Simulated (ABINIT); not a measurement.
# A GW run on LiNbO3 (R3c) in ABINIT, with inputs changed

A base run on LiNbO3 (R3c), then changed inputs.

Program: ABINIT 10.8.3. Level of theory: PBE and many-body steps on it, plane waves. Results are calculated unless marked as measured.

## Step 1: The structure

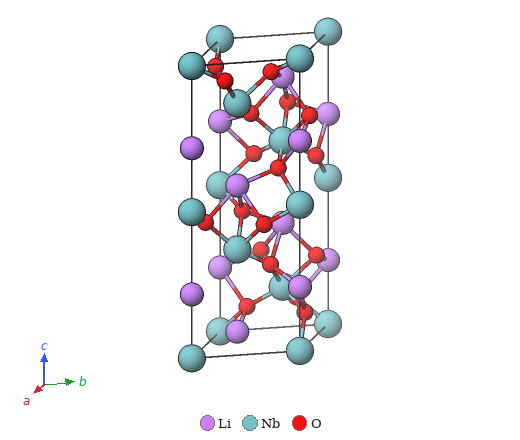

Start, viewed slightly off an axis; lithium purple, niobium teal, oxygen red. This picture shows the conventional cell, with its axes. Bonds to atoms that aren't drawn are left out. Some periodic images of atoms are drawn too.

The cell and positions come from the Crystallography Open Database and are kept as given unless a step says otherwise.

## Step 2: Screening, 4×4×4 mesh, 135 bands, screening to 108.8 eV

This step: ABINIT 10.8.3; RPA screening on PBE, plane waves, norm-conserving pseudopotentials.

The RPA dielectric matrix is built and inverted for each q.

File run.abi:

```
acell 3*1.0 Angstrom
rprim 
  2.575800000019 1.487138823389 4.623000000000
  -2.575800000018 1.487138823389 4.623000000000
  0.000000000000 -2.974277646779 4.623000000000
ntypat 3
znucl 3 41 8
natom 10
typat 1 1 2 2 3 3 3 3 3 3
xred 
  0.281500000000 0.281500000000 0.281500000000
  0.781500000000 0.781500000000 0.781500000000
  0.000055000000 0.000055000000 0.000055000000
  0.500055000000 0.500055000000 0.500055000000
  0.112310000000 0.358360000000 0.719590000000
  0.719590000000 0.112310000000 0.358360000000
  0.358360000000 0.719590000000 0.112310000000
  0.219590000000 0.858360000000 0.612310000000
  0.858360000000 0.612310000000 0.219590000000
  0.612310000000 0.219590000000 0.858360000000
pp_dirpath "pseudos"
pseudos "Li.upf, Nb.upf, O.upf"
ecut 37
ngkpt 4 4 4
nshiftk 1
shiftk 0 0 0
kptopt 1
chksymbreak 0
istwfk *1
occopt 1
irdwfk 1
optdriver 3
nband 135
ecuteps 4
inclvkb 2
awtr 1
symchi 1
indata_prefix "in"
outdata_prefix "out"
tmpdata_prefix "tmp"
```

On the command line:

```sh
OMP_NUM_THREADS=1 mpirun -n 16 abinit run.abi > log
```

Output:

```text
.Version 10.8.3 of ABINIT. v10.8.2 released Aug 2026.

 Symmetries : space group R3 c (#161); Bravais hR (rhombohedral)
[... echo of the input left out ...]
== DATASET  1 ==================================================================
-   mpi_nproc: 16, omp_nthreads: 1 (-1 if OMP is not activated)

--- !DatasetInfo
iteration_state: {dtset: 1, }
dimensions: {natom: 10, nkpt: 13, mband: 135, nsppol: 1, nspinor: 1, nspden: 1, mpw: 7739, }
cutoff_energies: {ecut:  37.0, pawecutdg:  -1.0, }
electrons: {nelect:   6.80000000E+01, charge:   0.00000000E+00, occopt:   1.00000000E+00, tsmear:   1.00000000E-02, }

 SCREENING: Calculation of the susceptibility and dielectric matrices

 Based on a program developped by R.W. Godby, V. Olevano, G. Onida, and L. Reining.
 Incorporated in ABINIT by V. Olevano, G.-M. Rignanese, and M. Torrent.
.Using double precision arithmetic ; gwpc =  8

[... cell and pseudopotentials left out ...]
--------------------------------------------------------------------------------

 ==== K-mesh for the wavefunctions ====
 Number of points in the irreducible wedge :    13
[... list of points left out ...]
 Together with  6 symmetry operations and time-reversal symmetry
 yields    64 points in the full Brillouin Zone.

 ==== Q-mesh for the screening function ====
 Number of points in the irreducible wedge :    13
[... list of points left out ...]
 Together with  6 symmetry operations and time-reversal symmetry
 yields    64 points in the full Brillouin Zone.

 setmesh: FFT mesh size selected  =    40x   40x   40
          total number of points  =        64000

 vcoul_init : cutoff-mode = AUXILIARY_FUNCTION
 q-points for optical limit:   1
     1)      0.000010    0.000020    0.000030

- screening: taking advantage of time-reversal symmetry
- Maximum band index for partially occupied states nbvw = 34
- Remaining bands to be divided among processors   nbcw = 101
- Number of bands treated by each node ~6

 Number of electrons calculated from density =   68.0000; Expected =   68.0000
 average of density, n =  0.094836
 r_s =    1.3603
 omega_plasma =   29.7059 [eV]

 calculating chi0 at frequencies [eV] :
  1    0.000000E+00    0.000000E+00
  2    0.000000E+00    2.970588E+01

--------------------------------------------------------------------------------
  q-point number  1        q = ( 0.000000, 0.000000, 0.000000) [r.l.u.]
--------------------------------------------------------------------------------
[... chi0 elements left out ...]
 For q-point:  0.000010 0.000020 0.000030
  dielectric constant =   5.0258
  dielectric constant without local fields =   5.6061

  Average fulfillment of the sum rule on Im[epsilon] for q-point    1 :     54.40  [%]
[... wings left out ...]
  q-point number  2        q = ( 0.250000, 0.000000, 0.000000) [r.l.u.]
--------------------------------------------------------------------------------
[... chi0 elements left out ...]
  Average fulfillment of the sum rule on Im[epsilon] for q-point    2 :     65.94  [%]

 [... 11 further q-points ...]
```

The job ended after 6.9 min (16 MPI ranks of Arm Neoverse N1, shared host; peak memory 11 GiB).

Numbers from this step:

* ε∞ with local fields, on this mesh, along the program's q direction: 5.026
* the same without local fields: 5.606
* plasma frequency: 29.71 eV
* plane waves in the screening matrix: 283

Local fields lower ε∞ by 10 %.

## Step 3: Base

The self-energy is evaluated for the states that the input lists, and the levels follow from it, in one-shot runs by the linearised quasiparticle equation.

This step: G0W0 on PBE, plane waves, norm-conserving pseudopotentials.

Changes to run.abi since step 2:

```diff
@@ -31,8 +31,17 @@
 irdwfk 1
-optdriver 3
+optdriver 4
 nband 135
+gwcalctyp 0
+ecutsigx 37
+symsigma 1
+nkptgw 2
+kptgw 
+  0.0000000000 0.0000000000 0.0000000000
+  0.5000000000 0.2500000000 0.0000000000
+bdgw 
+  33 36
+  33 36
 ecuteps 4
-inclvkb 2
-awtr 1
-symchi 1
+irdscr 1
+ppmodel 1
 indata_prefix "in"
```

Output:

```text
.Version 10.8.3 of ABINIT. v10.8.2 released Aug 2026.

 Symmetries : space group R3 c (#161); Bravais hR (rhombohedral)
[... echo of the input left out ...]
== DATASET  1 ==================================================================
-   mpi_nproc: 16, omp_nthreads: 1 (-1 if OMP is not activated)

--- !DatasetInfo
iteration_state: {dtset: 1, }
dimensions: {natom: 10, nkpt: 13, mband: 135, nsppol: 1, nspinor: 1, nspden: 1, mpw: 7739, }
cutoff_energies: {ecut:  37.0, pawecutdg:  -1.0, }
electrons: {nelect:   6.80000000E+01, charge:   0.00000000E+00, occopt:   1.00000000E+00, tsmear:   1.00000000E-02, }

 SIGMA: Calculation of the GW corrections

 Based on a program developped by R.W. Godby, V. Olevano, G. Onida, and L. Reining.
 Incorporated in ABINIT by V. Olevano, G.-M. Rignanese, and M. Torrent.
.Using double precision arithmetic ; gwpc =  8

[... cell and pseudopotentials left out ...]
--------------------------------------------------------------------------------

 ==== K-mesh for the wavefunctions ====
 Number of points in the irreducible wedge :    13
[... list of points left out ...]
 Together with  6 symmetry operations and time-reversal symmetry
 yields    64 points in the full Brillouin Zone.

 ==== Q-mesh for screening function ====
 Number of points in the irreducible wedge :    13
[... list of points left out ...]
 Together with  6 symmetry operations and time-reversal symmetry
 yields    64 points in the full Brillouin Zone.

 vcoul_init : cutoff-mode = AUXILIARY_FUNCTION
 q-points for optical limit:   1
     1)      0.000010    0.000020    0.000030
 setmesh: FFT mesh size selected  =    60x   60x   60
          total number of points  =       216000

 Number of electrons calculated from density =   68.0000; Expected =   68.0000
 average of density, n =  0.094836
 r_s =    1.3603
 omega_plasma =   29.7059 [eV]

 === KS Band Gaps ===
  >>>> For spin  1
   Minimum direct gap =   3.6183 [eV], located at k-point      :   0.0000  0.0000  0.0000
   Fundamental gap    =   3.6160 [eV], Top of valence bands at :   0.0000  0.0000  0.0000
                                       Bottom of conduction at :   0.5000  0.2500  0.0000
 SIGMA fundamental parameters:
 PLASMON POLE MODEL  1
 number of plane-waves for SigmaX                 7739
 number of plane-waves for SigmaC and W            283
 number of plane-waves for wavefunctions          7739
 number of bands                                   135
 number of independent spin polarizations            1
 number of spinorial components                      1
 number of k-points in IBZ                          13
 number of q-points in IBZ                          13
 number of symmetry operations                       6
 number of k-points in BZ                           64
 number of q-points in BZ                           64
 number of frequencies for dSigma/dE                 9
 frequency step for dSigma/dE [eV]                0.25
 number of omega for Sigma on real axis              0
 max omega for Sigma on real axis  [eV]           0.00
 zcut for avoiding poles [eV]                     0.10

 EPSILON^-1 parameters (SCR file):
 dimension of the eps^-1 matrix on file            283
 dimension of the eps^-1 matrix used               283
 number of plane-waves for wavefunctions          7739
 number of bands                                   135
 number of q-points in IBZ                          13
 number of frequencies                               2
 number of real frequencies                          1
 number of imag frequencies                          1

 matrix elements of self-energy operator (all in [eV])

 Perturbative Calculation

--- !SelfEnergy_ee
iteration_state: {dtset: 1, }
kpoint     : [   0.000,    0.000,    0.000, ]
spin       : 1
KS_gap     :    3.618
QP_gap     :    5.227
Delta_QP_KS:    1.609
data: !SigmaeeData |
     Band     E0 <VxcDFT>   SigX SigC(E0)      Z dSigC/dE  Sig(E)    E-E0       E
       33   4.475 -19.865 -24.865   4.964   0.776  -0.289 -19.893  -0.028   4.447
       34   4.475 -19.865 -24.865   4.964   0.776  -0.289 -19.893  -0.028   4.447
       35   8.093 -17.114 -11.382  -3.790   0.814  -0.229 -15.533   1.581   9.674
       36   8.093 -17.114 -11.382  -3.790   0.814  -0.229 -15.533   1.581   9.674

--- !SelfEnergy_ee
iteration_state: {dtset: 1, }
kpoint     : [   0.500,    0.250,    0.000, ]
spin       : 1
KS_gap     :    3.727
QP_gap     :    5.355
Delta_QP_KS:    1.628
data: !SigmaeeData |
     Band     E0 <VxcDFT>   SigX SigC(E0)      Z dSigC/dE  Sig(E)    E-E0       E
       33   4.173 -19.692 -24.669   4.884   0.778  -0.285 -19.765  -0.073   4.100
       34   4.364 -19.756 -24.822   4.990   0.776  -0.288 -19.815  -0.059   4.305
       35   8.091 -17.056 -11.284  -3.846   0.815  -0.228 -15.487   1.569   9.660
       36   8.569 -17.473 -11.697  -3.768   0.809  -0.236 -15.849   1.624  10.193

== END DATASET(S) ==============================================================
================================================================================

 -outvars: echo values of variables after computation  --------
           etotal      0.0000000000E+00
            nband         135
             nkpt          13
          spgroup         161
 [... the other variables as echoed above ...]

 Calculation completed.
```

Elapsed: 34 s, on 16 MPI ranks; peak memory 5.6 GiB.

Numbers from this step:

* G0W0 gap on the points computed: 5.213 eV
* starting gap on the mesh: 3.616 eV
* k of the valence top: 0, 0, 0
* k of the conduction bottom: 0.5, 0.25, 0
* Z at the valence top: 0.776
* Z at the conduction bottom: 0.815
* least direct G0W0 gap on the computed points: 5.227 eV

The gap on the mesh goes from 3.62 eV to 5.21 eV, a correction of +1.60 eV.

## Step 4: Smaller part of the screening matrix

Changes to run.abi since step 3:

```diff
@@ -43,3 +43,3 @@
   33 36
-ecuteps 4
+ecuteps 2
 irdscr 1
```

Output:

```text
.Version 10.8.3 of ABINIT. v10.8.2 released Aug 2026.

 Symmetries : space group R3 c (#161); Bravais hR (rhombohedral)
[... echo of the input left out ...]
== DATASET  1 ==================================================================
-   mpi_nproc: 16, omp_nthreads: 1 (-1 if OMP is not activated)

--- !DatasetInfo
iteration_state: {dtset: 1, }
dimensions: {natom: 10, nkpt: 13, mband: 135, nsppol: 1, nspinor: 1, nspden: 1, mpw: 7739, }
cutoff_energies: {ecut:  37.0, pawecutdg:  -1.0, }
electrons: {nelect:   6.80000000E+01, charge:   0.00000000E+00, occopt:   1.00000000E+00, tsmear:   1.00000000E-02, }

 SIGMA: Calculation of the GW corrections

 Based on a program developped by R.W. Godby, V. Olevano, G. Onida, and L. Reining.
 Incorporated in ABINIT by V. Olevano, G.-M. Rignanese, and M. Torrent.
.Using double precision arithmetic ; gwpc =  8

[... cell and pseudopotentials left out ...]
--------------------------------------------------------------------------------

 ==== K-mesh for the wavefunctions ====
 Number of points in the irreducible wedge :    13
[... list of points left out ...]
 Together with  6 symmetry operations and time-reversal symmetry
 yields    64 points in the full Brillouin Zone.

 ==== Q-mesh for screening function ====
 Number of points in the irreducible wedge :    13
[... list of points left out ...]
 Together with  6 symmetry operations and time-reversal symmetry
 yields    64 points in the full Brillouin Zone.

 vcoul_init : cutoff-mode = AUXILIARY_FUNCTION
 q-points for optical limit:   1
     1)      0.000010    0.000020    0.000030
 setmesh: FFT mesh size selected  =    60x   60x   60
          total number of points  =       216000

 Number of electrons calculated from density =   68.0000; Expected =   68.0000
[...]
number of omega for Sigma on real axis              0
 max omega for Sigma on real axis  [eV]           0.00
 zcut for avoiding poles [eV]                     0.10

 EPSILON^-1 parameters (SCR file):
 dimension of the eps^-1 matrix on file            283
 dimension of the eps^-1 matrix used               101
 number of plane-waves for wavefunctions          7739
 number of bands                                   135
 number of q-points in IBZ                          13
 number of frequencies                               2
 number of real frequencies                          1
 number of imag frequencies                          1

 matrix elements of self-energy operator (all in [eV])

 Perturbative Calculation

--- !SelfEnergy_ee
iteration_state: {dtset: 1, }
kpoint     : [   0.000,    0.000,    0.000, ]
spin       : 1
KS_gap     :    3.618
QP_gap     :    5.466
Delta_QP_KS:    1.847
data: !SigmaeeData |
     Band     E0 <VxcDFT>   SigX SigC(E0)      Z dSigC/dE  Sig(E)    E-E0       E
       33   4.475 -19.865 -24.865   4.607   0.796  -0.257 -20.178  -0.312   4.163
       34   4.475 -19.865 -24.865   4.607   0.796  -0.257 -20.178  -0.312   4.163
       35   8.093 -17.114 -11.382  -3.862   0.821  -0.219 -15.579   1.535   9.628
[...]
--- !SelfEnergy_ee
iteration_state: {dtset: 1, }
kpoint     : [   0.500,    0.250,    0.000, ]
spin       : 1
KS_gap     :    3.727
QP_gap     :    5.588
Delta_QP_KS:    1.862
data: !SigmaeeData |
     Band     E0 <VxcDFT>   SigX SigC(E0)      Z dSigC/dE  Sig(E)    E-E0       E
[...]
35   8.091 -17.056 -11.284  -3.917   0.821  -0.218 -15.533   1.523   9.615
       36   8.569 -17.473 -11.697  -3.856   0.817  -0.224 -15.904   1.569  10.137

== END DATASET(S) ==============================================================
================================================================================

 -outvars: echo values of variables after computation  --------
           etotal      0.0000000000E+00
            nband         135
             nkpt          13
          spgroup         161
 [... the other variables as echoed above ...]

 Calculation completed.
```

Wall time 18 s (16 MPI ranks); peak memory 4.7 GiB.

This step gave:

```yaml
g0w0_gap_on_the_points_computed: 5.452 eV
starting_gap_on_the_mesh: 3.616 eV
k_of_the_valence_top: 0, 0, 0
k_of_the_conduction_bottom: 0.5, 0.25, 0
z_at_the_valence_top: 0.796
z_at_the_conduction_bottom: 0.821
least_direct_g0w0_gap_on_the_computed_points: 5.465 eV
```

## Step 5: No symmetry in the self-energy

Changes to run.abi since step 4:

```diff
@@ -35,3 +35,3 @@
 ecutsigx 37
-symsigma 1
+symsigma 0
 nkptgw 2
@@ -43,3 +43,3 @@
   33 36
-ecuteps 2
+ecuteps 4
 irdscr 1
```

Output:

```text
.Version 10.8.3 of ABINIT. v10.8.2 released Aug 2026.

 Symmetries : space group R3 c (#161); Bravais hR (rhombohedral)
[... echo of the input left out ...]
== DATASET  1 ==================================================================
-   mpi_nproc: 16, omp_nthreads: 1 (-1 if OMP is not activated)

--- !DatasetInfo
iteration_state: {dtset: 1, }
dimensions: {natom: 10, nkpt: 13, mband: 135, nsppol: 1, nspinor: 1, nspden: 1, mpw: 7739, }
cutoff_energies: {ecut:  37.0, pawecutdg:  -1.0, }
[...]
Band     E0 <VxcDFT>   SigX SigC(E0)      Z dSigC/dE  Sig(E)    E-E0       E
[...]
35   8.091 -17.056 -11.284  -3.846   0.815  -0.228 -15.487   1.569   9.660
       36   8.569 -17.473 -11.697  -3.768   0.809  -0.236 -15.849   1.624  10.193

== END DATASET(S) ==============================================================
================================================================================

 -outvars: echo values of variables after computation  --------
           etotal      0.0000000000E+00
            nband         135
             nkpt          13
          spgroup         161
 [... the other variables as echoed above ...]

 Calculation completed.
```

Run time: 53 s. Hardware: 16 MPI ranks; peak memory 5.6 GiB.

Numbers from this step:

```yaml
g0w0_gap_on_the_points_computed: 5.213 eV
starting_gap_on_the_mesh: 3.616 eV
k_of_the_valence_top: 0, 0, 0
k_of_the_conduction_bottom: 0.5, 0.25, 0
least_direct_g0w0_gap_on_the_computed_points: 5.227 eV
```

Against G0W0 in ABINIT (4×4×4 mesh, 135 bands, screening to 108.8 eV, Godby-Needs plasmon pole), the gap moves by +0.000 eV.

## Step 6: Broadening of the poles

Changes to run.abi since step 5:

```diff
@@ -35,3 +35,3 @@
 ecutsigx 37
-symsigma 0
+symsigma 1
 nkptgw 2
@@ -46,2 +46,3 @@
 ppmodel 1
+zcut 0.01 eV
 indata_prefix "in"
```

Output:

```text
.Version 10.8.3 of ABINIT. v10.8.2 released Aug 2026.

 Symmetries : space group R3 c (#161); Bravais hR (rhombohedral)
[... echo of the input left out ...]
== DATASET  1 ==================================================================
-   mpi_nproc: 16, omp_nthreads: 1 (-1 if OMP is not activated)

--- !DatasetInfo
iteration_state: {dtset: 1, }
dimensions: {natom: 10, nkpt: 13, mband: 135, nsppol: 1, nspinor: 1, nspden: 1, mpw: 7739, }
cutoff_energies: {ecut:  37.0, pawecutdg:  -1.0, }
[...]
Band     E0 <VxcDFT>   SigX SigC(E0)      Z dSigC/dE  Sig(E)    E-E0       E
[...]
35   8.091 -17.056 -11.284  -3.846   0.815  -0.227 -15.487   1.569   9.660
       36   8.569 -17.473 -11.697  -3.769   0.810  -0.234 -15.846   1.626  10.195

== END DATASET(S) ==============================================================
================================================================================

 -outvars: echo values of variables after computation  --------
           etotal      0.0000000000E+00
            nband         135
             nkpt          13
          spgroup         161
 [... the other variables as echoed above ...]

 Calculation completed.
```

Run time: 34 s. Hardware: 16 MPI ranks; peak memory 5.6 GiB.

This step gave:

```
G0W0 gap on the points computed              : 5.213 eV
starting gap on the mesh                     : 3.616 eV
k of the valence top                         : 0, 0, 0
k of the conduction bottom                   : 0.5, 0.25, 0
least direct G0W0 gap on the computed points : 5.227 eV
```

Against G0W0 in ABINIT (4×4×4 mesh, 135 bands, screening to 108.8 eV, Godby-Needs plasmon pole), the gap moves by +0.000 eV.

[end of part 1 of 2]

[Paths, hosts, dates, memory and timing lines, banners, echoed tables and standing remarks are left out of the program output.]

[Logs are printed without paths, hosts, clocks, repeated set-up lines and the standing remarks that a program may print on its own settings, such as how far it seeks lower states.]

[Runs of the session that timed out or met a known fault of the program may be left out.]

[Hosts, paths, dates, database ids (printed as entryN), source tags and the programs' standing remarks are cut or masked in the printed files.]

[G0W0 gaps are taken among the corrected bands and points alone; a level outside them can change the order at an edge.]

[Where the unnamed code stands beside ABINIT at settings called matched, ABINIT's density can come from a denser mesh and the files from another edition; pairs whose starting gaps differed by over 0.03 eV were left out, so agreement reads better than it is.]
